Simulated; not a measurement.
Consider Rh (Fm-3m), space group Fm-3m.

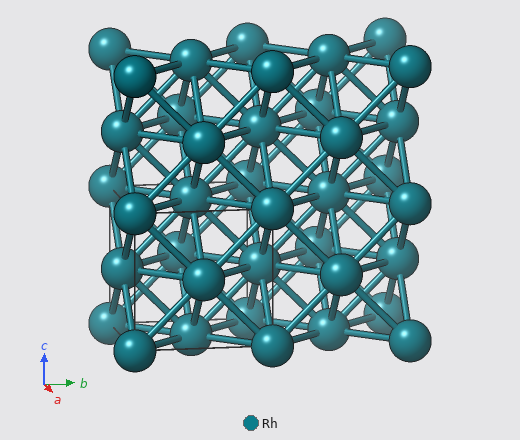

The structure (rhodium blue). 1×2×2 conventional cells are drawn. Some periodic images of atoms are drawn too.

```yaml
crystal:
  lattice:
    - [0.00000, 1.91524, 1.91524]
    - [1.91524, 0.00000, 1.91524]
    - [1.91524, 1.91524, 0.00000]
  atoms:
    - { symbol: Rh, position: [0.00000, 0.00000, 0.00000] }
```

Computed with an electronic-structure code: DFT PBE, scalar-relativistic, plane waves, PAW; PAW set soft_1. Settings: cutoff 420 eV, 12×12×12 k-mesh, Methfessel-Paxton occupations, smearing width 0.2 eV, 20×20×20 scattering mesh, 4×4×4 q-mesh, PAW set soft 1. The resistivity is not converged: the component that moves most changes by 18 % between the two finest meshes at 300 K.

Phonon-limited, linearised Boltzmann equation on a 20x20x20 mesh.

Question: What does the calculation give for the resistivity against temperature?

Above the Debye range the phonon population grows as T, and so does the scattering: the resistivity is close to linear in T. The resistivity, along x is 5.02 μΩ cm at 300 K, going as T^1.1 above 200 K.

The resistivity, along x by temperature:

```csv
temperature (K),"resistivity, along x (μΩ cm)"
50,0.110
80,0.570
100,0.989
150,2.07
200,3.09
273,4.51
300,5.02
400,6.88
500,8.71
600,10.5
```

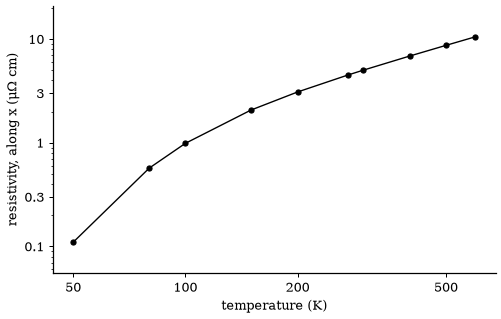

Resistivity, along x, plotted against temperature.

Run time: 2.3 min on 8 threads of Arm Neoverse N1, shared host (DFPT phonons and electron-phonon coupling, PBE, Rh, 1 atom, k-mesh 12×12×12, cutoff 420 eV, q-mesh 4×4×4, dense mesh 20×20×20).

[Logs are printed without paths, hosts, clocks, repeated set-up lines and the standing remarks that a program may print on its own settings, such as how far it seeks lower states.]

[Hosts, paths, dates, database ids (printed as entryN), source tags and the programs' standing remarks are cut or masked in the printed files.]
